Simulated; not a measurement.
# SBr+ (singlet): PBE, BLYP, r2SCAN, B97M-V, PBE0, B3LYP, wB97M-V, B2PLYP over vertical gaps between states, def2-QZVPP

Aim: run SBr+ (singlet) with these functionals over vertical gaps between states, and hold them against the top wave-function level at the same points.

Program: an electronic-structure code, Gaussian basis. Level of theory: def2-QZVPP, all electrons in the functionals, frozen cores in the correlation of double hybrids and RPA. These are calculated values, not measurements.

Plan: PBE, BLYP, r2SCAN, B97M-V, PBE0, B3LYP, wB97M-V, B2PLYP, at charge 1, singlet; charge 1, triplet.

4 further runs of the same task are left out: 4 set aside as unsound or not needed.

## (1) The system

The geometry is a PBE0/def2-TZVP stationary point (not a proven minimum). No spin-orbit coupling is included. The filled d shell of Br may be among the frozen orbitals whatever the setting's name suggests; the logs give the count.

2 atoms, charge 1, spin multiplicity 1.

Atoms are counted from 1 here; the program's logs count them from 0.

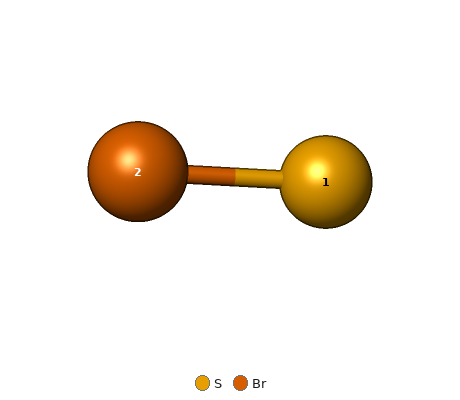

The structure; sulfur amber, bromine orange; atoms are numbered from 1 in the order of the file.

Coordinates:

```tsv
atom	x (Å)	y (Å)	z (Å)
S1	0.00000	0.00000	0.00000
Br2	0.00000	0.00000	2.01930
```

No dispersion term is added; B97M-V, wB97M-V hold VV10 nonlocal correlation. B3LYP takes the VWN-RPA correlation.

The geometry shown and the zero of energy belong to the point charge 1, singlet. The yardstick, RCCSD(T), and other wave-function levels (R restricted, U unrestricted, valence and pair active spaces) come from earlier runs.

## (2) PBE, charge 1, singlet

Contents of in.yaml:

```yaml
crystal:
  periodic: [false, false, false]
  atoms:
    - {symbol: S, position_ang: [0.000000, 0.000000, 0.000000]}
    - {symbol: Br, position_ang: [0.000000, 0.000000, 2.019300]}
basis:
  gaussian: {orbitals: "def2-QZVPP.json"}
total_charge: 1
magnetization: {spin_polarized: true, initial_magnetization: 0}
hamiltonian: {xc: {name: PBE}}
output: {orbitals: {seedname: orbitals}}
```

On the command line:

```console
> dft run in.yaml --threads 1 --pin off --events-out ev --progress --plain --max-ram 2393MiB
```

What it wrote:

```text
Functional definition: PBE
  name "PBE"
  cite "Perdew, Burke & Ernzerhof, Phys. Rev. Lett. 77, 3865 (1996) doi:10.1103/PhysRevLett.77.3865"
  parent pbe
  parameter kappa = 0.804
  parameter beta = 0.06672455060314922
  exchange = pbe_x(kappa = kappa, mu = beta*pi^2/3)
  correlation = pbe_c(beta = beta)
797 factors; their error is unknown
mean field evaluation 1: about -80855.9253 eV, gradient 1.9e1 eV
mean field evaluation 2: about -80851.5207 eV, gradient 3.5e1 eV
mean field evaluation 4: about -80857.1718 eV, gradient 8.9e0 eV
mean field evaluation 8: about -80857.4872 eV, gradient 5.2e0 eV
mean field evaluation 16: about -80857.5916 eV, gradient 1.0e-5 eV
mean field evaluation 32: about -80857.4872 eV, gradient 5.2e0 eV
mean field evaluation 64: about -80858.4728 eV, gradient 2.2e-5 eV
mean field evaluation 96: about -80857.5916 eV, gradient 1.0e-4 eV
mean field -80858.47277309 eV, -2971.4940665699 hartree, gradient 2.7e-5 eV, S^2 1.006187; 8 other end points of the search recorded, 0 dependent functions left out
reference -80858.47280472 eV, -2971.4940677319 hartree; 25, 25 occupied and 134, 134 virtual orbitals, 797 factors
Total energy: -80858.47280472 eV, -2971.4940677319 hartree
```

Run time: 23 s. Hardware: 1 thread of Arm Neoverse V1, shared host; peak memory 0.31 GiB.

From the report: ⟨S²⟩ of the determinant 1.006 (pure singlet: 0.00). The determinant is far from a pure spin state, so its energy mixes those of several spin states (harmless only where they are near-degenerate, as at dissociation).

## (3) PBE, charge 1, triplet

Edit in.yaml of step 2 so:

```diff
@@ -8,3 +8,3 @@
 total_charge: 1
-magnetization: {spin_polarized: true, initial_magnetization: 0}
+magnetization: {spin_polarized: true, initial_magnetization: 2}
 hamiltonian: {xc: {name: PBE}}
```

Launched as before.

What it wrote:

```text
Functional definition: PBE
  name "PBE"
  cite "Perdew, Burke & Ernzerhof, Phys. Rev. Lett. 77, 3865 (1996) doi:10.1103/PhysRevLett.77.3865"
  parent pbe
  parameter kappa = 0.804
  parameter beta = 0.06672455060314922
  exchange = pbe_x(kappa = kappa, mu = beta*pi^2/3)
  correlation = pbe_c(beta = beta)
797 factors; their error is unknown
mean field evaluation 1: about -80857.0464 eV, gradient 1.9e1 eV
mean field evaluation 2: about -80853.3591 eV, gradient 3.4e1 eV
mean field evaluation 4: about -80858.7020 eV, gradient 2.7e0 eV
mean field evaluation 8: about -80858.7223 eV, gradient 1.0e-1 eV
mean field evaluation 16: about -80858.7223 eV, gradient 1.2e-5 eV
mean field -80858.72234526 eV, -2971.5032381776 hartree, gradient 1.2e-5 eV, S^2 2.004233; 0 other end points of the search recorded, 0 dependent functions left out
reference -80858.72237747 eV, -2971.5032393616 hartree; 26, 24 occupied and 133, 135 virtual orbitals, 797 factors
Total energy: -80858.72237747 eV, -2971.5032393616 hartree
```

It took 3.7 s on 1 thread of Arm Neoverse V1, shared host.

From the report: ⟨S²⟩ of the determinant 2.004 (pure triplet: 2.00).

From charge 1, singlet: -24.1 kJ/mol.

## (4) BLYP, charge 1, singlet

Edit in.yaml of step 3 so:

```diff
@@ -8,4 +8,3 @@
 total_charge: 1
-magnetization: {spin_polarized: true, initial_magnetization: 2}
-hamiltonian: {xc: {name: PBE}}
-output: {orbitals: {seedname: orbitals}}
+magnetization: {spin_polarized: true, initial_magnetization: 0}
+hamiltonian: {xc: {name: BLYP}}
```

The command is unchanged.

What it wrote:

```text
Functional definition: BLYP
  name "BLYP"
  cite "Becke, Phys. Rev. A 38, 3098 (1988) doi:10.1103/PhysRevA.38.3098"
  cite "Lee, Yang & Parr, Phys. Rev. B 37, 785 (1988) doi:10.1103/PhysRevB.37.785"
  parameter beta = 0.0042
  parameter a = 0.04918
  parameter b = 0.132
  parameter c = 0.2533
  parameter d = 0.349
  exchange = b88_x(beta = beta)
  correlation = lyp_c(a = a, b = b, c = c, d = d)
797 factors; their error is unknown
mean field evaluation 1: about -80871.9345 eV, gradient 2.0e1 eV
mean field evaluation 2: about -80867.3259 eV, gradient 3.6e1 eV
mean field evaluation 4: about -80873.2873 eV, gradient 9.1e0 eV
mean field evaluation 8: about -80873.6239 eV, gradient 5.0e0 eV
mean field evaluation 16: about -80874.5563 eV, gradient 5.2e-1 eV
mean field evaluation 32: about -80874.5697 eV, gradient 8.7e-2 eV
mean field evaluation 64: about -80873.7214 eV, gradient 3.5e-2 eV
mean field evaluation 96: about -80874.4035 eV, gradient 1.1e0 eV
mean field -80874.55943706 eV, -2972.0852405666 hartree, gradient 8.1e-5 eV, S^2 1.005423; 9 other end points of the search recorded, 0 dependent functions left out
reference -80874.55968829 eV, -2972.0852497991 hartree; 25, 25 occupied and 134, 134 virtual orbitals, 797 factors
Total energy: -80874.55968829 eV, -2972.0852497991 hartree
```

Wall time 25 s (1 thread of Arm Neoverse V1, shared host); peak memory 0.31 GiB.

From the report: ⟨S²⟩ of the determinant 1.005 (pure singlet: 0.00). The determinant is far from a pure spin state, so its energy mixes those of several spin states (harmless only where they are near-degenerate, as at dissociation).

## (5) BLYP, charge 1, triplet

Edit in.yaml of step 4 so:

```diff
@@ -8,3 +8,3 @@
 total_charge: 1
-magnetization: {spin_polarized: true, initial_magnetization: 0}
+magnetization: {spin_polarized: true, initial_magnetization: 2}
 hamiltonian: {xc: {name: BLYP}}
```

Same command.

What it wrote:

```text
Functional definition: BLYP
  name "BLYP"
  cite "Becke, Phys. Rev. A 38, 3098 (1988) doi:10.1103/PhysRevA.38.3098"
  cite "Lee, Yang & Parr, Phys. Rev. B 37, 785 (1988) doi:10.1103/PhysRevB.37.785"
  parameter beta = 0.0042
  parameter a = 0.04918
  parameter b = 0.132
  parameter c = 0.2533
  parameter d = 0.349
  exchange = b88_x(beta = beta)
  correlation = lyp_c(a = a, b = b, c = c, d = d)
797 factors; their error is unknown
mean field evaluation 1: about -80873.0115 eV, gradient 2.0e1 eV
mean field evaluation 2: about -80869.1306 eV, gradient 3.4e1 eV
mean field evaluation 4: about -80874.7686 eV, gradient 2.7e0 eV
mean field evaluation 8: about -80874.7848 eV, gradient 1.0e-1 eV
mean field evaluation 16: about -80874.7848 eV, gradient 1.6e-5 eV
mean field -80874.78481237 eV, -2972.0935229564 hartree, gradient 1.6e-5 eV, S^2 2.003805; 0 other end points of the search recorded, 0 dependent functions left out
reference -80874.78506372 eV, -2972.0935321935 hartree; 26, 24 occupied and 133, 135 virtual orbitals, 797 factors
Total energy: -80874.78506372 eV, -2972.0935321935 hartree
```

Run time: 4.3 s. Hardware: 1 thread of Arm Neoverse V1, shared host.

From the report: ⟨S²⟩ of the determinant 2.004 (pure triplet: 2.00).

From charge 1, singlet: -21.7 kJ/mol.

## (6) r2SCAN, charge 1, singlet

Edit in.yaml of step 5 so:

```diff
@@ -8,3 +8,3 @@
 total_charge: 1
-magnetization: {spin_polarized: true, initial_magnetization: 2}
-hamiltonian: {xc: {name: BLYP}}
+magnetization: {spin_polarized: true, initial_magnetization: 0}
+hamiltonian: {xc: {name: r2SCAN}}
```

Same command.

What it wrote:

```text
Functional definition: r2SCAN
  name "r2SCAN"
  cite "Furness, Kaplan, Ning, Perdew & Sun, J. Phys. Chem. Lett. 11, 8208 (2020) doi:10.1021/acs.jpclett.0c02405"
  cite "Furness, Kaplan, Ning, Perdew & Sun, J. Phys. Chem. Lett. 11, 9248 (2020) doi:10.1021/acs.jpclett.0c03077"
  parent r2scan
  parameter k0 = 0.174
  parameter k1 = 0.065
  parameter a1 = 4.9479
  exchange = r2scan_x(k0 = k0, k1 = k1, a1 = a1)
  correlation = r2scan_c
797 factors; their error is unknown
mean field evaluation 1: about -80869.9172 eV, gradient 1.7e1 eV
mean field evaluation 2: about -80867.7877 eV, gradient 2.7e1 eV
mean field evaluation 4: about -80870.8713 eV, gradient 6.8e0 eV
mean field evaluation 8: about -80870.9909 eV, gradient 5.5e0 eV
mean field evaluation 16: about -80872.1434 eV, gradient 1.4e0 eV
mean field evaluation 32: about -80872.1680 eV, gradient 1.7e-1 eV
mean field evaluation 64: about -80871.0834 eV, gradient 1.7e-1 eV
mean field evaluation 96: about -80871.2616 eV, gradient 1.3e0 eV
mean field -80872.15338144 eV, -2971.9968196536 hartree, gradient 5.8e-5 eV, S^2 1.013724; 6 other end points of the search recorded, 0 dependent functions left out
reference -80872.15339354 eV, -2971.9968200980 hartree; 25, 25 occupied and 134, 134 virtual orbitals, 797 factors
Total energy: -80872.15339354 eV, -2971.9968200980 hartree
```

Run time: 58 s. Hardware: 1 thread of Arm Neoverse V1, shared host; peak memory 0.36 GiB.

From the report: ⟨S²⟩ of the determinant 1.014 (pure singlet: 0.00). The determinant is far from a pure spin state, so its energy mixes those of several spin states (harmless only where they are near-degenerate, as at dissociation).

## (7) r2SCAN, charge 1, triplet

Edit in.yaml of step 6 so:

```diff
@@ -8,3 +8,3 @@
 total_charge: 1
-magnetization: {spin_polarized: true, initial_magnetization: 0}
+magnetization: {spin_polarized: true, initial_magnetization: 2}
 hamiltonian: {xc: {name: r2SCAN}}
```

The command is unchanged.

What it wrote:

```text
Functional definition: r2SCAN
  name "r2SCAN"
  cite "Furness, Kaplan, Ning, Perdew & Sun, J. Phys. Chem. Lett. 11, 8208 (2020) doi:10.1021/acs.jpclett.0c02405"
  cite "Furness, Kaplan, Ning, Perdew & Sun, J. Phys. Chem. Lett. 11, 9248 (2020) doi:10.1021/acs.jpclett.0c03077"
  parent r2scan
  parameter k0 = 0.174
  parameter k1 = 0.065
  parameter a1 = 4.9479
  exchange = r2scan_x(k0 = k0, k1 = k1, a1 = a1)
  correlation = r2scan_c
797 factors; their error is unknown
mean field evaluation 1: about -80871.1911 eV, gradient 1.7e1 eV
mean field evaluation 2: about -80869.6143 eV, gradient 2.6e1 eV
mean field evaluation 4: about -80872.4307 eV, gradient 2.8e0 eV
mean field evaluation 8: about -80872.4518 eV, gradient 1.5e-1 eV
mean field evaluation 16: about -80872.4519 eV, gradient 6.4e-5 eV
mean field -80872.45185083 eV, -2972.0077882014 hartree, gradient 6.4e-5 eV, S^2 2.009877; 0 other end points of the search recorded, 0 dependent functions left out
reference -80872.45186300 eV, -2972.0077886486 hartree; 26, 24 occupied and 133, 135 virtual orbitals, 797 factors
Total energy: -80872.45186300 eV, -2972.0077886486 hartree
```

Run time: 11 s. Hardware: 1 thread of Arm Neoverse V1, shared host.

From the report: ⟨S²⟩ of the determinant 2.010 (pure triplet: 2.00).

From charge 1, singlet: -28.8 kJ/mol.

## (8) B97M-V, charge 1, singlet

Edit in.yaml of step 7 so:

```diff
@@ -8,3 +8,3 @@
 total_charge: 1
-magnetization: {spin_polarized: true, initial_magnetization: 2}
-hamiltonian: {xc: {name: r2SCAN}}
+magnetization: {spin_polarized: true, initial_magnetization: 0}
+hamiltonian: {xc: {name: B97M-V}}
```

Launched as before.

What it wrote:

```text
Functional definition: B97M-V
  name "B97M-V"
  cite "Mardirossian & Head-Gordon, J. Chem. Phys. 142, 074111 (2015) doi:10.1063/1.4907719"
  cite "Becke, J. Chem. Phys. 107, 8554 (1997) doi:10.1063/1.475007"
  cite "Vydrov & Van Voorhis, J. Chem. Phys. 133, 244103 (2010) doi:10.1063/1.3521275"
  # Of w^i u^j: cxij and so on, Table III.
  parameter cx00 = 1.000
  parameter cx01 = 1.308
  parameter cx02 = 1.901
  parameter cx10 = 0.416
  parameter cx11 = 3.070
  parameter css00 = 1.000
  parameter css02 = -1.855
  parameter css10 = -5.668
  parameter css32 = -20.497
  parameter css42 = -20.364
  parameter cos00 = 1.000
  parameter cos01 = 1.573
  parameter cos03 = -6.298
  parameter cos10 = 2.535
  parameter cos32 = -6.427
  parameter b = 6.0
  parameter c = 0.01
  gx(w, u) = cx00 + cx01*u + cx02*u^2 + (cx10 + cx11*u)*w
  gss(w, u) = css00 + css02*u^2 + css10*w + (css32*w^3 + css42*w^4)*u^2
  gos(w, u) = cos00 + cos01*u + cos03*u^3 + cos10*w + cos32*w^3*u^2
  exchange = spin_sum(e_x_unif_s*gx(b97_w, b97_u_x))
  correlation = spin_sum(e_c_pw_mod_same_spin*gss(b97_w, b97_u_same))
      + integral(e_c_pw_mod_opposite_spin*gos(b97_w_opposite, b97_u_opposite)) + vv10(b, c)
797 factors; their error is unknown
mean field evaluation 1: about -80855.5700 eV, gradient 1.7e1 eV
mean field evaluation 2: about -80853.0390 eV, gradient 2.8e1 eV
mean field evaluation 4: about -80856.5868 eV, gradient 7.0e0 eV
mean field evaluation 8: about -80856.7687 eV, gradient 4.5e0 eV
mean field evaluation 16: about -80857.6513 eV, gradient 1.0e-1 eV
mean field evaluation 32: about -80857.6604 eV, gradient 4.0e-1 eV
mean field evaluation 64: about -80856.8172 eV, gradient 2.7e-4 eV
mean field evaluation 96: about -80857.6513 eV, gradient 1.7e-5 eV
mean field -80857.65128831 eV, -2971.4638775607 hartree, gradient 6.4e-5 eV, S^2 1.009017; 8 other end points of the search recorded, 0 dependent functions left out
reference -80857.65133503 eV, -2971.4638792778 hartree; 25, 25 occupied and 134, 134 virtual orbitals, 797 factors
Total energy: -80857.65133503 eV, -2971.4638792778 hartree
```

Wall time 84 s (1 thread of Arm Neoverse V1, shared host); peak memory 0.4 GiB.

From the report: ⟨S²⟩ of the determinant 1.009 (pure singlet: 0.00). The determinant is far from a pure spin state, so its energy mixes those of several spin states (harmless only where they are near-degenerate, as at dissociation).

## (9) B97M-V, charge 1, triplet

Edit in.yaml of step 8 so:

```diff
@@ -8,3 +8,3 @@
 total_charge: 1
-magnetization: {spin_polarized: true, initial_magnetization: 0}
+magnetization: {spin_polarized: true, initial_magnetization: 2}
 hamiltonian: {xc: {name: B97M-V}}
```

Launched as before.

What it wrote:

```text
Functional definition: B97M-V
  name "B97M-V"
  cite "Mardirossian & Head-Gordon, J. Chem. Phys. 142, 074111 (2015) doi:10.1063/1.4907719"
  cite "Becke, J. Chem. Phys. 107, 8554 (1997) doi:10.1063/1.475007"
  cite "Vydrov & Van Voorhis, J. Chem. Phys. 133, 244103 (2010) doi:10.1063/1.3521275"
  # Of w^i u^j: cxij and so on, Table III.
  parameter cx00 = 1.000
  parameter cx01 = 1.308
  parameter cx02 = 1.901
  parameter cx10 = 0.416
  parameter cx11 = 3.070
  parameter css00 = 1.000
  parameter css02 = -1.855
  parameter css10 = -5.668
  parameter css32 = -20.497
  parameter css42 = -20.364
  parameter cos00 = 1.000
  parameter cos01 = 1.573
  parameter cos03 = -6.298
  parameter cos10 = 2.535
  parameter cos32 = -6.427
  parameter b = 6.0
  parameter c = 0.01
  gx(w, u) = cx00 + cx01*u + cx02*u^2 + (cx10 + cx11*u)*w
  gss(w, u) = css00 + css02*u^2 + css10*w + (css32*w^3 + css42*w^4)*u^2
  gos(w, u) = cos00 + cos01*u + cos03*u^3 + cos10*w + cos32*w^3*u^2
  exchange = spin_sum(e_x_unif_s*gx(b97_w, b97_u_x))
  correlation = spin_sum(e_c_pw_mod_same_spin*gss(b97_w, b97_u_same))
      + integral(e_c_pw_mod_opposite_spin*gos(b97_w_opposite, b97_u_opposite)) + vv10(b, c)
797 factors; their error is unknown
mean field evaluation 1: about -80856.5711 eV, gradient 1.7e1 eV
mean field evaluation 2: about -80854.4596 eV, gradient 2.8e1 eV
mean field evaluation 4: about -80857.9207 eV, gradient 2.8e0 eV
mean field evaluation 8: about -80857.9511 eV, gradient 1.1e-1 eV
mean field evaluation 16: about -80857.9511 eV, gradient 3.1e-5 eV
mean field -80857.95108400 eV, -2971.4748948494 hartree, gradient 3.1e-5 eV, S^2 2.007741; 0 other end points of the search recorded, 0 dependent functions left out
reference -80857.95113127 eV, -2971.4748965862 hartree; 26, 24 occupied and 133, 135 virtual orbitals, 797 factors
Total energy: -80857.95113127 eV, -2971.4748965862 hartree
```

Wall time 14 s (1 thread of Arm Neoverse V1, shared host); peak memory 0.26 GiB.

From the report: ⟨S²⟩ of the determinant 2.008 (pure triplet: 2.00).

From charge 1, singlet: -28.9 kJ/mol.

## (10) PBE0, charge 1, singlet

Edit in.yaml of step 9 so:

```diff
@@ -8,3 +8,4 @@
 total_charge: 1
-magnetization: {spin_polarized: true, initial_magnetization: 2}
-hamiltonian: {xc: {name: B97M-V}}
+magnetization: {spin_polarized: true, initial_magnetization: 0}
+hamiltonian: {xc: {name: PBE0}}
+output: {orbitals: {seedname: orbitals}}
```

Launched as before.

What it wrote:

```text
Functional definition: PBE0
  name "PBE0"
  cite "Adamo & Barone, J. Chem. Phys. 110, 6158 (1999) doi:10.1063/1.478522"
  cite "Perdew, Burke & Ernzerhof, Phys. Rev. Lett. 77, 3865 (1996) doi:10.1103/PhysRevLett.77.3865"
  parent pbe
  parameter a = 0.25
  parameter kappa = 0.804
  parameter beta = 0.06672455060314922
  exchange = (1 - a)*pbe_x(kappa = kappa, mu = beta*pi^2/3) + a*exact_x
  correlation = pbe_c(beta = beta)
923 factors; their error is unknown
mean field evaluation 1: about -80859.4815 eV, gradient 1.4e1 eV
mean field evaluation 2: about -80859.2843 eV, gradient 1.6e1 eV
mean field evaluation 4: about -80860.2022 eV, gradient 1.9e0 eV
mean field evaluation 8: about -80860.2165 eV, gradient 1.8e-2 eV
mean field evaluation 16: about -80860.4080 eV, gradient 2.8e-5 eV
mean field evaluation 32: about -80860.1913 eV, gradient 4.2e-1 eV
mean field evaluation 64: about -80861.3790 eV, gradient 1.2e-3 eV
mean field -80861.37877573 eV, -2971.6008601968 hartree, gradient 1.4e-5 eV, S^2 1.011779; 5 other end points of the search recorded, 0 dependent functions left out
reference -80861.37879969 eV, -2971.6008610775 hartree; 25, 25 occupied and 134, 134 virtual orbitals, 923 factors
Total energy: -80861.37879969 eV, -2971.6008610775 hartree
```

Run time: 30 s. Hardware: 1 thread of Arm Neoverse V1, shared host; peak memory 0.39 GiB.

From the report: ⟨S²⟩ of the determinant 1.012 (pure singlet: 0.00). The determinant is far from a pure spin state, so its energy mixes those of several spin states (harmless only where they are near-degenerate, as at dissociation).

## (11) PBE0, charge 1, triplet

Edit in.yaml of step 10 so:

```diff
@@ -8,3 +8,3 @@
 total_charge: 1
-magnetization: {spin_polarized: true, initial_magnetization: 0}
+magnetization: {spin_polarized: true, initial_magnetization: 2}
 hamiltonian: {xc: {name: PBE0}}
```

Same command.

What it wrote:

```text
Functional definition: PBE0
  name "PBE0"
  cite "Adamo & Barone, J. Chem. Phys. 110, 6158 (1999) doi:10.1063/1.478522"
  cite "Perdew, Burke & Ernzerhof, Phys. Rev. Lett. 77, 3865 (1996) doi:10.1103/PhysRevLett.77.3865"
  parent pbe
  parameter a = 0.25
  parameter kappa = 0.804
  parameter beta = 0.06672455060314922
  exchange = (1 - a)*pbe_x(kappa = kappa, mu = beta*pi^2/3) + a*exact_x
  correlation = pbe_c(beta = beta)
923 factors; their error is unknown
mean field evaluation 1: about -80860.6308 eV, gradient 1.3e1 eV
mean field evaluation 2: about -80860.3951 eV, gradient 1.7e1 eV
mean field evaluation 4: about -80861.4454 eV, gradient 2.1e0 eV
mean field evaluation 8: about -80861.4655 eV, gradient 3.0e-2 eV
mean field evaluation 16: about -80861.6572 eV, gradient 1.7e-5 eV
mean field -80861.65724071 eV, -2971.6110935962 hartree, gradient 1.7e-5 eV, S^2 2.009162; 0 other end points of the search recorded, 0 dependent functions left out
reference -80861.65726510 eV, -2971.6110944927 hartree; 26, 24 occupied and 133, 135 virtual orbitals, 923 factors
Total energy: -80861.65726510 eV, -2971.6110944927 hartree
```

It took 7 s on 1 thread of Arm Neoverse V1, shared host; peak memory 0.35 GiB.

From the report: ⟨S²⟩ of the determinant 2.009 (pure triplet: 2.00).

From charge 1, singlet: -26.9 kJ/mol.

[end of part 1 of 2]
